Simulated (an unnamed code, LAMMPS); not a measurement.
# Settings and their price: liquid aqueous KCl at 333 K (171 atoms)

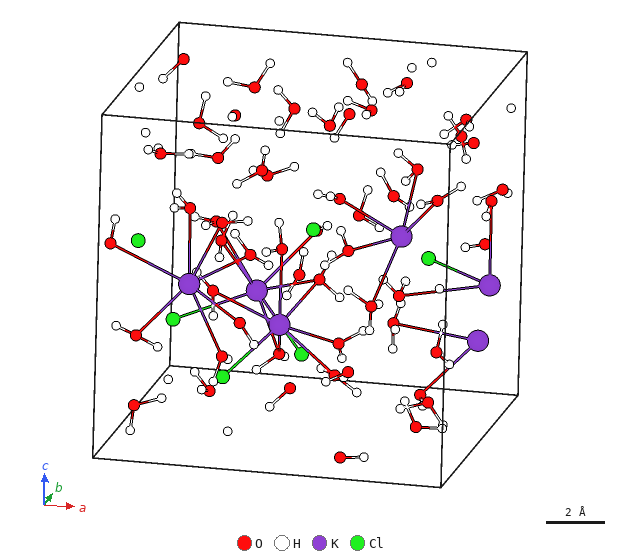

The cell (oxygen red, hydrogen white, potassium purple, chlorine green). Bonds to atoms that aren't drawn are left out. Some periodic images of atoms are drawn too.

Density of this cell: 1.20 g/cm³. The cell holds 171 atoms: 53 O, 106 H, 6 K and 6 Cl. Its edges and angles: a = 12.480 Å, b = 12.480 Å, c = 12.480 Å, α = 90.0°, β = 90.0°, γ = 90.0°. 53 H2O, 6 K+, 6 Cl- placed at random, at 1.2 g/cm³; overlaps pushed apart, then 10 ps at 433 K with Joung-Cheatham ions (J. Phys. Chem. B 112, 9020 (2008)); SPC/E water (Berendsen, Grigera and Straatsma, J. Phys. Chem. 91, 6269 (1987)). Snapshot after 20 ps at 333 K and fixed volume.

Geometry: as built.

Reference run: Kohn-Sham DFT, PBE, PAW (set soft_2), plane waves (unnamed code), cutoff 420 eV, Γ point, fixed occupations.

```
r.m.s. force component                           : 0.5375 eV/Å
pressure                                         : -1.815 GPa
gap (highest filled to lowest empty level) : 3.831 eV
SCF cycles                                       : 9
time                                             : 18 s on 8 threads of Arm Neoverse V2, shared host
```

Q: Estimate how much each variant changes the results, and its time and memory.
- cutoff 350 eV
- support functions medium
- cutoff 300 eV
- functional LDA
- dispersion D4
- norm-conserving potentials (1240 eV)
- k-mesh 2×2×2
- support functions high

Differences are against the plane-wave reference (Kohn-Sham DFT, PBE, PAW (set soft_2), plane waves), whose r.m.s. force component is 0.537 eV/Å. Energies are set beside the reference only for runs with its functional, potentials and electron count. The program adds a Pulay correction for the finite basis to its stress, so pressure follows the cutoff otherwise than in a code without one. Times are for 8 threads of Arm Neoverse V2, shared host. The reference's time includes grids, which some other runs skip.

```csv
run,"Δ force, r.m.s. (meV/Å)",share of r.m.s. force (%),Δ energy (meV/atom),Δ pressure (GPa),Δ gap (eV),cycles,time,host memory (GiB)
reference,-,-,-,-,-,9,18 s,2.7
cutoff 350 eV,9.60,1.79,35.3,0.0437,-0.0073,9,13 s,2.1
support functions medium,12.1,2.26,-5.42,-0.0628,5.0e-4,13,87 s,3.6
cutoff 300 eV,15.9,2.95,165,-0.0644,-0.0343,9,11 s,1.7
functional LDA,167,31.0,-,-1.88,-0.279,10,17 s,2.4
dispersion D4,4.40,0.819,-,-0.577,0,9,18 s,2.7
norm-conserving potentials (1240 eV),25.2,4.69,-,-0.155,-0.0124,12,87 s,9.7
k-mesh 2×2×2,0.674,0.126,-0.0878,-0.0031,-2.0e-4,9,3 min,12
support functions high,12.0,2.24,-5.49,-0.0646,8.0e-4,20,6.9 min,13
```

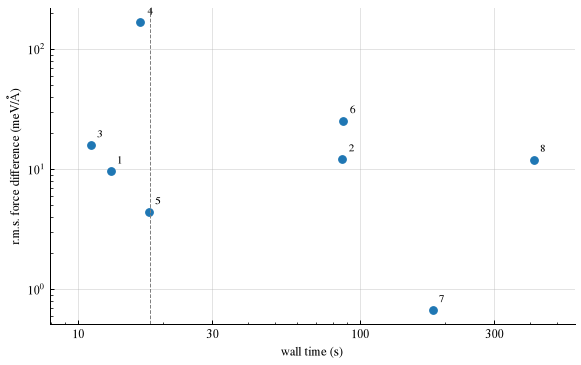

Force difference from the reference against wall time; the dashed line marks the reference's time. Points: 1 cutoff 350 eV; 2 support functions medium; 3 cutoff 300 eV; 4 functional LDA; 5 dispersion D4; 6 norm-conserving potentials (1240 eV); 7 k-mesh 2×2×2; 8 support functions high.

Among the changes of functional, dispersion, potentials or spin set against this reference, functional LDA moves the forces most, by 167 meV/Å r.m.s. (31 %). Among numerical settings the force difference runs from 0.67 meV/Å (k-mesh 2×2×2) to 16 meV/Å (cutoff 300 eV). At 171 atoms the fastest of the runs at a preset level, support functions medium, takes roughly 4.8 times the time of plane waves (whose run also made extra analyses, so the like-for-like ratio is larger), in 13 SCF cycles against 9. In energy the support functions at preset levels lie below plane waves at 420 eV. Their grid holds more waves than that cutoff, so part of the difference is likely the reference's own basis error. 

[Logs are printed without paths, hosts, clocks, repeated set-up lines and the standing remarks that a program may print on its own settings, such as how far it seeks lower states.]

[Hosts, paths, dates, database ids (printed as entryN), source tags and the programs' standing remarks are cut or masked in the printed files.]
